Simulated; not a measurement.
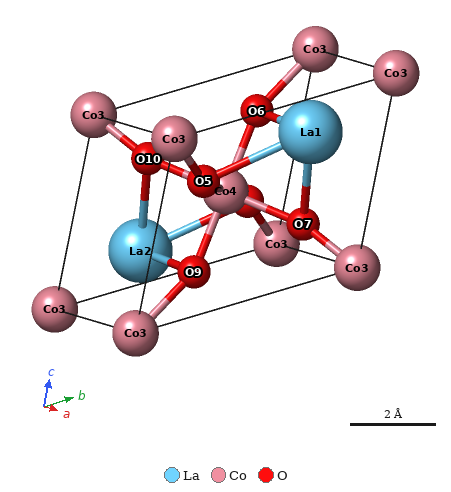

The structure as given in the input (ball-and-stick view of the reduced cell, seen slightly off an axis; atoms are numbered from 1 in the order of the input).

# Single-point calculation, with input and output: LaCoO3

The run: single-point calculation of LaCoO3 (C2/c, 10 atoms in the cell). Method and program: DFT PBE+U, scalar-relativistic, plane waves, PAW, Ueff = 3.3 eV on Co d, spin-polarised.

The structure derives from an entry of the Crystallography Open Database. Figures and captions count atoms from 1; the log counts them from 0 in places.

## Input file
```yaml
crystal:
  lattice:
    - [2.7652081231, 1.5965080811, 4.3962349499]
    - [-2.8680743033, 1.5858597473, 4.4647907209]
    - [-0.0606548211, -3.2767497539, 4.4647809244]
  atoms:
    - { symbol: La, position: [0.2500165129, 0.2482942511, 0.2516933677] }
    - { symbol: La, position: [0.7499834871, 0.7517057489, 0.7483066323] }
    - { symbol: Co, position: [0.0, 0.0, 0.0], spin: 3.06 }
    - { symbol: Co, position: [0.5, 0.5, 0.5], spin: -3.06 }
    - { symbol: O, position: [0.1861509849, 0.3275553066, 0.7438301814] }
    - { symbol: O, position: [0.7500081603, 0.1761065785, 0.3238972606] }
    - { symbol: O, position: [0.3138413923, 0.7561589662, 0.1724559113] }
    - { symbol: O, position: [0.8138490151, 0.6724446934, 0.2561698186] }
    - { symbol: O, position: [0.2499918397, 0.8238934215, 0.6761027394] }
    - { symbol: O, position: [0.6861586077, 0.2438410338, 0.8275440887] }
basis:
  ecutwfc: 420
  ecutrho_ratio: 4
kpoints:
  mp_grid: { grid: [4, 4, 4] }
hamiltonian:
  xc: pbe
  hubbard: { sites: [{ species: Co, l: d, u_eff: 3.3 }] }
scf:
  occupations: { method: gaussian, width: 0.05 }
  lower_state_search: "off"
output:
  forces: true
  stress: true
  eigenvalues: true
  populations: true
  hubbard: { sites: [{ species: La, l: f }, { species: Co, l: d }] }
  eigenstates:
    kpoints:
      - [0.0, 0.0, 0.5]
      - [0.008801931, -0.009129364, 0.49980693]
      - [-0.008801931, 0.009129364, 0.50019307]
      - [0.005081843, 0.005047948, 0.489569782]
      - [-0.005081843, -0.005047948, 0.510430218]
      - [0.01399365, 0.01421187, 0.514211839]
      - [-0.01399365, -0.01421187, 0.485788161]
      - [0.009817311, -0.002885997, 0.492488201]
      - [-0.009817311, 0.002885997, 0.507511799]
      - [0.01611891, 0.003593875, 0.509912766]
      - [-0.01611891, -0.003593875, 0.490087234]
      - [0.013488411, 0.013618748, 0.50267401]
      - [-0.013488411, -0.013618748, 0.49732599]
      - [0.016095038, 0.005848821, 0.502071851]
      - [-0.016095038, -0.005848821, 0.497928149]
      - [0.5, 0.0, 0.5]
      - [0.508801931, -0.009129364, 0.49980693]
      - [0.491198069, 0.009129364, 0.50019307]
      - [0.505081843, 0.005047948, 0.489569782]
      - [0.494918157, -0.005047948, 0.510430218]
      - [0.51399365, 0.01421187, 0.514211839]
      - [0.48600635, -0.01421187, 0.485788161]
      - [0.509817311, -0.002885997, 0.492488201]
      - [0.490182689, 0.002885997, 0.507511799]
      - [0.51611891, 0.003593875, 0.509912766]
      - [0.48388109, -0.003593875, 0.490087234]
      - [0.513488411, 0.013618748, 0.50267401]
      - [0.486511589, -0.013618748, 0.49732599]
      - [0.516095038, 0.005848821, 0.502071851]
      - [0.483904962, -0.005848821, 0.497928149]
    e_range: [-2.594125, 2.594125]
magnetization:
  spin_polarized: true
checkpoint:
  read: start.run
  write: ck
  compress: false
  write_wavefunctions: false
  write_every: 100000
```

Machine: 4 threads of Intel Xeon @ 2.70GHz, 189 GiB of memory available, shared host.

Command:
```bash
dft run input.yaml --threads 4 --pin off --max-ram 10240MiB --backend cpu --events-out ev --progress --plain --runs-dir out
```

## Log
```
La: projections on atomic orbitals take those of the free atom [Kr 4d10] 4f0 5s2 5p6 5d1 6s2, of charge +0.00 (hamiltonian.pseudopotentials.projection_atoms); the dataset's partial waves leave at most 1.9e-5 of an orbital's norm unspanned inside its sphere
Co: projections on atomic orbitals take those of the free atom [Ne] 3s2 3p6 3d7 4s2, of charge +0.00 (hamiltonian.pseudopotentials.projection_atoms); the dataset's partial waves leave at most 1.4e-6 of an orbital's norm unspanned inside its sphere
O: projections on atomic orbitals take those of the free atom [He] 2s2 2p4, of charge +0.00 (hamiltonian.pseudopotentials.projection_atoms); the dataset's partial waves leave at most 1.9e-8 of an orbital's norm unspanned inside its sphere
Engine: dft, x86_64-unknown-linux-gnu
Pseudopotentials: kind: paw
Pseudopotential: La, paw, valence charge 11, recommended cutoff 420 eV (normal), La.paw
Pseudopotential: Co, paw, valence charge 17, recommended cutoff 420 eV (normal), Co.paw
Pseudopotential: O, paw, valence charge 6, recommended cutoff 420 eV (normal), O.paw
Functional definition: PBE
  parameter kappa = 0.804
  parameter beta = 0.06672455060314922
  exchange = pbe_x(kappa = kappa, mu = beta*pi^2/3)
  correlation = pbe_c(beta = beta)
Crystal: 10 atoms, lattice volume = 121.784 Å³
Basis set: ecut = 420 eV, 2367 PW (Γ), exchange–correlation on 80×80×80 points (8 copies of the dense FFT grid, shifted against one another)
Bands: 60, of which v1, the nominal top of the filled ones, is band 46 counted from 1 (45 counted from 0)
Symmetry: 2 space group operations
Space group: P-1 (ITA 2), of the structure as read, at distance tolerance 5.0e-5 Å
Magnetic group: BNS 2.4 (UNI 4), of the structure as read, at distance tolerance 5.0e-5 Å
k-points: 36 of 64
Non-local potential: La, projectors of the file, l = 0: 3, l = 1: 2, l = 2: 2, l = 3: 3
Non-local potential: Co, projectors of the file, l = 0: 3, l = 1: 2, l = 2: 3, l = 3: 1
Non-local potential: O, projectors of the file, l = 0: 2, l = 1: 2, l = 2: 1
PAW form: soft (Blöchl's): semilocal exchange-correlation on the pseudo side does not see the compensation charge
PAW one-centre angular grid: La, 590 points (default); XC on 64 Gauss nodes
PAW one-centre angular grid: Co, 590 points (default); XC on 64 Gauss nodes
PAW one-centre angular grid: O, 110 points (default); XC on 64 Gauss nodes
Initial density: read from a saved state, or passed on in memory by an earlier SCF of this step, an earlier step, the calling program or the single point that the run made first
Starting moments: Σ|m| = 6.12 μB on 2 of 10 sites; this step starts from the density that it was given
Initial wavefunctions: pseudopotential atomic-orbital guess
Functional: x = pbe(κ = 0.804, μ = 0.2195149727645171), c = pbe(β = 0.06672455060314922)
iter 1 solved again at ethr=6.16e-8 eV; its pass at ethr=3.10e-3 eV (dr2=5.67e-5 eV) is discarded
SCF iter   1: F=—  HF=-26160.848641 eV  |F-HF|=—  |Δ(HF+E_count)|=         —  Δρ=2.87e-7 (↑2.87e-7 ↓2.82e-7)  dr2=3.22e-10  dr2_m=1.18e-11  M=0.000 μB ∫|m|=6.510 μB  β_m=0.30  ethr=6.16e-8  ⟨swp⟩=4.0  Hψ=27814  notcnv=0
eigensolver tolerance schedule: the retry pair's looser diagonalisation over-reported the residual by 175964.74 of it (diagonalisation noise at an unbounded share of the residual, at the tolerance the schedule requests for it); recorded, not acted on — ethr = c·dr2/N_el stays at c = 1.0e-1
preconditioner: auto → Resta (q_TF=auto, 2.604 Å⁻¹)  ε∞=7.9  [insulator: Δε(μ)=1.094 eV  Ē_g=10.843 eV  σ=0.050 eV  W_gap=1.00  n_scr=28 (ndim 8)  ℏωp=28.6 eV  f_vac=0.000  D(μ)=0.00/eV (n_scr^D=0)  ε∞_Penn≈7.9]
spin=Collinear: Resta preconditioning applied to the charge; magnetization (m = ρ↑ − ρ↓) channel mixes plain (no charge-response kernel on spin).
SCF iter   2: F=-26160.848641 eV  HF=-26160.848641 eV  |F-HF|=2.55e-11  |Δ(HF+E_count)|=   3.24e-8  Δρ=1.71e-7 (↑1.71e-7 ↓1.68e-7)  dr2=6.61e-11  dr2_m=5.71e-12  M=0.000 μB ∫|m|=6.510 μB  ethr=1.00e-12  ⟨swp⟩=9.0  Hψ=19139  notcnv=0
SCF 1 converged in 2 iterations: F = -26160.848641 eV  dr2 = 6.61e-11
  greatest PAW one-centre occupation: 1.002 electrons in one spin orbital (limit 2), on the Co atom at site 2 (counted from 0), in its partial waves of l = 1
NSCF: frozen V_eff on 30 k-points
SCF converged after 2 iterations
Magnetization: 0.0000 μB (46.0000 up, 46.0000 down)
Absolute magnetization: 6.5191 μB (∫|ρ↑−ρ↓|, with the PAW one-centre terms)
Spin contamination: 3.5444 ħ² per cell (⟨S²⟩ above its minimum at these occupations)
Per-site moments (μB) at R_I (Å): [(-3.0312014554299743e-7, 0.9829760727204262), (-3.031201455032763e-7, 0.9829760727204262), (2.7794365601435818, 0.7990475564096338), (-2.7794404296939907, 0.7990487989184665), (-0.06391338148195137, 0.7990487989184665), (6.637342893501069e-7, 0.8411648359186064), (0.06391613915430046, 0.7990475564096338), (-0.0639133814819513, 0.7990487989184665), (6.637342891764173e-7, 0.8411648359186066), (0.06391613915430046, 0.799047556409634)]
Free energy (F): -26160.848641 eV
Harris-Foulkes:  -26160.848641 eV  (|F-HF|=2.55e-11)
Internal energy: -26160.848641 eV  (E = F + TS)
E sigma→0 (E₀):  -26160.848641 eV
Fermi energy:    12.279122 eV
--- Per-component energies (eV) ---
  E_band       = -671.458403
  E_kinetic    = 2316.489240
  E_local      = -10120.176813  (includes V_loc(G=0)·N_el)
  E_nonlocal   = 1387.445241
  E_hartree    = 4162.307687
  E_xc         = -1036.430174
  E_vxc        = -1266.361842  (∫ρ·V_xc dr)
  E_hubbard    = 2.570504  (on-site DFT+U / exact-exchange correction)
  E_vhub       = -17.950535  (the Hubbard potential's part of the band-sum identity)
  E_paw        = -14801.257136  (= ΣΔE_a)
  E_vpaw       = -1295.533459  (= ΣTr[D̂ρ^β])
  E_aug_tail   = 0.014847  (compensation charges beyond the density's cutoff)
  E_ewald      = -8071.812037
  E_smearing   = -0.000000  (= −TS)
  E_closure    = 0.000000  (closes the sum)
  Σ components = -26160.848641   (vs F -26160.848641, Δ=0.00e0)
--- Forces (eV/Å), atoms counted from 1 ---
  atom   1  La     0.00228015    -0.00562820    -0.00015317
  atom   2  La    -0.00228015     0.00562820     0.00015317
  atom   3  Co     0.00000000     0.00000000     0.00000000
  atom   4  Co     0.00000000     0.00000000     0.00000000
  atom   5  O     -0.00338608    -0.00442543     0.00190518
  atom   6  O     -0.00185948     0.00316563    -0.00041582
  atom   7  O      0.00550220     0.00148967    -0.00193401
  atom   8  O      0.00338608     0.00442543    -0.00190518
  atom   9  O      0.00185948    -0.00316563     0.00041582
  atom  10  O     -0.00550220    -0.00148967     0.00193401
  max |Σ_I F_I| component: 4.34e-19 eV/Å
--- Stress (GPa, compression-positive) ---
        0.016074       0.011067      -0.010719
        0.011070       0.004487      -0.006788
       -0.010725      -0.006789       0.002589
  P = ⅓ Tr σ = 0.0077 GPa (0.077 kbar)
--- Band table (eV; the first three rows and the last of 72) ---
  k-point 0 ↑: bands = ["-86.2937", "-82.6563", "-50.3716", "-49.1459", "-48.9240", "-46.2803", "-45.8195", "-45.7184", "-19.0379", "-18.8747", "-6.1416", "-5.5886", "-5.5751", "-5.4902", "-5.4299", "-5.0429", "-3.0743", "-2.6126", "-2.5137", "-2.4169", "-2.3580", "-2.3007", "5.2725", "5.4490", "5.5892", "5.6356", "5.8505", "6.9624", "7.7600", "7.8200", "8.1451", "8.3147", "8.9973", "9.3159", "9.4695", "9.5410", "9.9239", "9.9666", "10.0201", "10.2307", "10.4730", "10.5516", "10.7586", "10.7807", "11.0365", "11.0634", "13.0081", "13.0281", "14.3651", "14.8784", "15.5652", "15.6419", "15.7710", "15.7769", "15.8345", "15.8513", "15.8782", "16.0431", "16.0452", "16.0565"]
  k-point 1 ↑: bands = ["-86.2937", "-82.6563", "-50.3716", "-49.1460", "-48.9240", "-46.2804", "-45.8195", "-45.7184", "-19.0118", "-18.8967", "-6.3016", "-5.9415", "-5.6068", "-5.4722", "-5.2811", "-5.0606", "-2.9297", "-2.7172", "-2.2856", "-2.2348", "-2.1464", "-2.1032", "5.3237", "5.4683", "5.5672", "5.7902", "5.9290", "6.8771", "7.2028", "7.7838", "7.9107", "8.1721", "8.5751", "8.9584", "9.2468", "9.5712", "9.7460", "9.9742", "10.0068", "10.1413", "10.3470", "10.5973", "10.6688", "10.7370", "11.2619", "11.3047", "12.9726", "13.0057", "14.0752", "14.6068", "15.6519", "15.7176", "15.7402", "15.7730", "15.8196", "15.9051", "15.9195", "15.9402", "16.0005", "16.0470"]
  k-point 2 ↑: bands = ["-86.2937", "-82.6563", "-50.3716", "-49.1459", "-48.9240", "-46.2804", "-45.8195", "-45.7184", "-18.9547", "-18.9497", "-6.3004", "-6.2991", "-5.6610", "-5.5077", "-5.1714", "-5.0940", "-2.7543", "-2.7448", "-2.1855", "-2.0944", "-1.8991", "-1.8837", "5.3375", "5.4106", "5.5268", "5.8527", "6.4249", "6.4250", "6.9659", "7.5727", "7.8707", "8.0662", "8.2309", "8.7584", "9.0272", "9.2022", "9.5973", "9.7661", "9.9774", "10.1784", "10.3330", "10.5426", "10.6160", "10.7501", "11.5283", "11.6180", "12.8665", "12.9770", "13.7976", "14.3759", "15.7047", "15.7266", "15.7563", "15.7636", "15.8446", "15.8924", "15.9224", "15.9511", "15.9535", "15.9712"]
  k-point 35 ↓: bands = ["-86.2937", "-82.6563", "-50.3717", "-49.1459", "-48.9241", "-46.2805", "-45.8196", "-45.7185", "-18.9518", "-18.9513", "-6.0513", "-6.0201", "-5.6664", "-5.6370", "-5.5836", "-5.5159", "-2.2747", "-2.2334", "-2.2261", "-2.2212", "-2.0504", "-2.0387", "5.3051", "5.4712", "5.5577", "5.8158", "6.5717", "6.6707", "7.0350", "7.5034", "7.8561", "7.9607", "8.7466", "8.7758", "9.3070", "9.3431", "9.5078", "9.8243", "9.9158", "9.9567", "9.9710", "10.0700", "10.2733", "10.6974", "11.1784", "11.4208", "12.9825", "13.0234", "13.6483", "14.2722", "15.8223", "15.8373", "15.8455", "15.8486", "15.8535", "15.8686", "15.9452", "15.9526", "15.9818", "15.9864"]
Occupation matrices written to [file]
--- Löwdin populations: 10 sites ---
  site symbol       q [e]    m [muB]
     0     La     10.1284    -0.0000
     1     La     10.1284    -0.0000
     2     Co     15.4900     2.8536
     3     Co     15.4900    -2.8536
     4      O      6.7363    -0.0860
     5      O      6.7328    -0.0000
     6      O      6.7363     0.0861
     7      O      6.7363    -0.0860
     8      O      6.7328    -0.0000
     9      O      6.7363     0.0861
  spilling = 0.003832 (of n_electrons = 92.000000)
--- Occupation matrices: 4 shells (run DFT+U table (all-electron-ortho-atomic); ε = 4.26e-4) ---
  La0 f_4F: site group C1 (1)
  La0 f_4F up     Tr n = 0.1282  λ = 0.011 0.011 0.012 0.016 0.023 0.025 0.029  [2× z(x2-y2) 0.37 A(1.00) | z3 0.40 A(1.00) | y(3x2-y2) 0.91 A(1.00) | yz2 0.60 A(1.00) | xz2 0.59 A(1.00) | x(x2-3y2) 0.99 A(1.00)]
  La0 f_4F dn     Tr n = 0.1282  λ = 0.011 0.011 0.012 0.016 0.023 0.025 0.029  [2× z(x2-y2) 0.38 A(1.00) | z3 0.40 A(1.00) | y(3x2-y2) 0.91 A(1.00) | yz2 0.67 A(1.00) | xz2 0.66 A(1.00) | x(x2-3y2) 0.99 A(1.00)]
  La1 f_4F: site group C1 (1)
  La1 f_4F up     Tr n = 0.1282  λ = 0.011 0.011 0.012 0.016 0.023 0.025 0.029  [2× z(x2-y2) 0.37 A(1.00) | z3 0.40 A(1.00) | y(3x2-y2) 0.91 A(1.00) | yz2 0.60 A(1.00) | xz2 0.59 A(1.00) | x(x2-3y2) 0.99 A(1.00)]
  La1 f_4F dn     Tr n = 0.1282  λ = 0.011 0.011 0.012 0.016 0.023 0.025 0.029  [2× z(x2-y2) 0.38 A(1.00) | z3 0.40 A(1.00) | y(3x2-y2) 0.91 A(1.00) | yz2 0.67 A(1.00) | xz2 0.66 A(1.00) | x(x2-3y2) 0.99 A(1.00)]
  Co2 d_3D: site group Ci (-1)
  Co2 d_3D up     Tr n = 4.9445  λ = 0.975 0.981 0.994 0.997 0.997  [xz 0.46 (Eg 1.00) Ag(1.00) | yz 0.53 (Eg 1.00) Ag(1.00) | z2 0.68 (T2g 1.00) Ag(1.00) | xy 0.62 (T2g 1.00) Ag(1.00) | x2-y2 0.44 (T2g 0.99) Ag(1.00)]
  Co2 d_3D dn     Tr n = 2.0530  λ = 0.146 0.153 0.313 0.450 0.992  [xy 0.31 (T2g 0.98) Ag(1.00) | yz 0.49 (T2g 0.95) Ag(1.00) | yz 0.43 (Eg 0.95) Ag(1.00) | xz 0.55 (Eg 0.98) Ag(1.00) | z2 0.63 (T2g 1.00) Ag(1.00)]
  Co3 d_3D: site group Ci (-1)
  Co3 d_3D up     Tr n = 2.0530  λ = 0.146 0.153 0.313 0.450 0.992  [x2-y2 0.40 (T2g 0.98) Ag(1.00) | xy 0.39 (T2g 0.95) Ag(1.00) | xy 0.43 (Eg 0.95) Ag(1.00) | yz 0.51 (Eg 0.98) Ag(1.00) | z2 0.63 (T2g 1.00) Ag(1.00)]
  Co3 d_3D dn     Tr n = 4.9445  λ = 0.975 0.981 0.994 0.997 0.997  [yz 0.61 (Eg 1.00) Ag(1.00) | xz 0.67 (Eg 1.00) Ag(1.00) | z2 0.68 (T2g 1.00) Ag(1.00) | x2-y2 0.41 (T2g 1.00) Ag(1.00) | xy 0.35 (T2g 0.99) Ag(1.00)]
  Tr n, λ and their labels are of the run-group-symmetrised matrices; stabiliser: 2 of 4 elements of G0×{1,Θ} (closed), max defect 1.0e-15 at τ = 9.0e-5
```

## File populations.tsv
```
# site	symbol	l	j	q_up	q_dn
# orbitals = lowdin
# n_electrons = 92.000000
# spilling = 0.003832
# projection_atom_La: [Kr 4d10] 4f0 5s2 5p6 5d1 6s2
# projection_atom_Co: [Ne] 3s2 3p6 3d7 4s2
# projection_atom_O: [He] 2s2 2p4
0	La	0_5S	-	0.969646	0.969646
0	La	0_6S	-	0.177933	0.177933
0	La	1_5P	-	2.976170	2.976170
0	La	2_5D	-	0.798309	0.798311
0	La	3_4F	-	0.142123	0.142123
1	La	0_5S	-	0.969646	0.969646
1	La	0_6S	-	0.177933	0.177933
1	La	1_5P	-	2.976170	2.976170
1	La	2_5D	-	0.798309	0.798311
1	La	3_4F	-	0.142123	0.142123
2	Co	0_3S	-	0.990581	0.991241
2	Co	0_4S	-	0.233771	0.230118
2	Co	1_3P	-	2.997551	2.998080
2	Co	2_3D	-	4.949893	2.098728
3	Co	0_3S	-	0.991241	0.990581
3	Co	0_4S	-	0.230117	0.233771
3	Co	1_3P	-	2.998080	2.997551
3	Co	2_3D	-	2.098726	4.949887
4	O	0_2S	-	0.890036	0.890780
4	O	1_2P	-	2.435093	2.520398
5	O	0_2S	-	0.886825	0.886825
5	O	1_2P	-	2.479578	2.479578
6	O	0_2S	-	0.890775	0.890032
6	O	1_2P	-	2.520397	2.435089
7	O	0_2S	-	0.890036	0.890780
7	O	1_2P	-	2.435093	2.520398
8	O	0_2S	-	0.886825	0.886825
8	O	1_2P	-	2.479578	2.479578
9	O	0_2S	-	0.890775	0.890032
9	O	1_2P	-	2.520397	2.435089
```

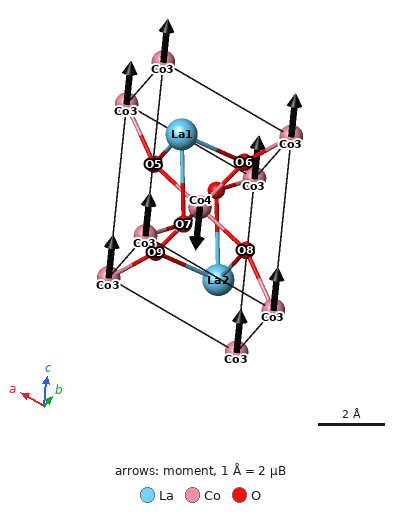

Magnetic moments of the sites as black arrows (ball-and-stick view of the reduced cell, seen at an oblique angle; atoms are numbered from 1 in the order of the input); small moments hardly show. The run is collinear, so the axis drawn is arbitrary. Site moments: Co4 (−2.78 μB); Co3 (2.78 μB); O7, O10 (0.06 μB); O5, O8 (−0.06 μB). They are counted near the atoms and needn't add up to the moment of the cell.

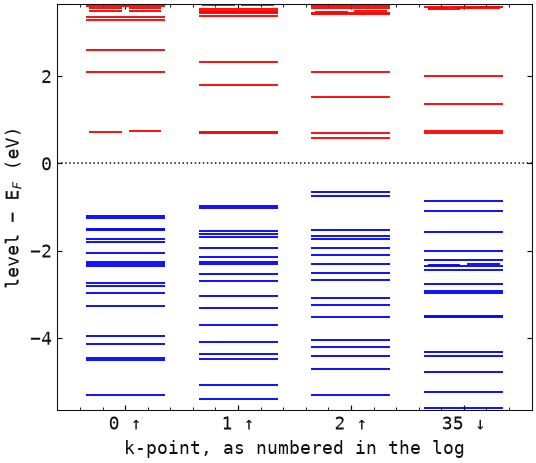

Kohn–Sham levels near the Fermi level (dotted) at the few k-points that the log prints; levels within 0.02 eV of each other stand side by side. Among these points the highest filled and lowest empty levels are 1.25 eV apart; the gap on the full mesh, 1.09 eV, has an edge at a point that isn't printed.

## Summary

```json
{"quantity": "outcome", "value": "converged"}
{"quantity": "space group (tolerance 0.01 Å)", "value": "C2/c (15)"}
{"quantity": "electrons treated", "value": "92"}
{"quantity": "free energy", "value": "−26160.8486 eV"}
{"quantity": "Fermi energy", "value": "12.279 eV"}
{"quantity": "gap on the k-point mesh", "value": "1.09 eV"}
{"quantity": "net moment of the cell", "value": "0.00 μB"}
{"quantity": "integrated absolute moment", "value": "6.52 μB"}
{"quantity": "pressure", "value": "0.01 GPa"}
{"quantity": "largest force (length of the vector)", "value": "0.006 eV/Å"}
{"quantity": "wall time", "value": "21 s (CPU time 71 s)"}
{"quantity": "peak memory", "value": "1 GiB"}
```

## Remarks

The program warns: the state was not tested for a lower one.
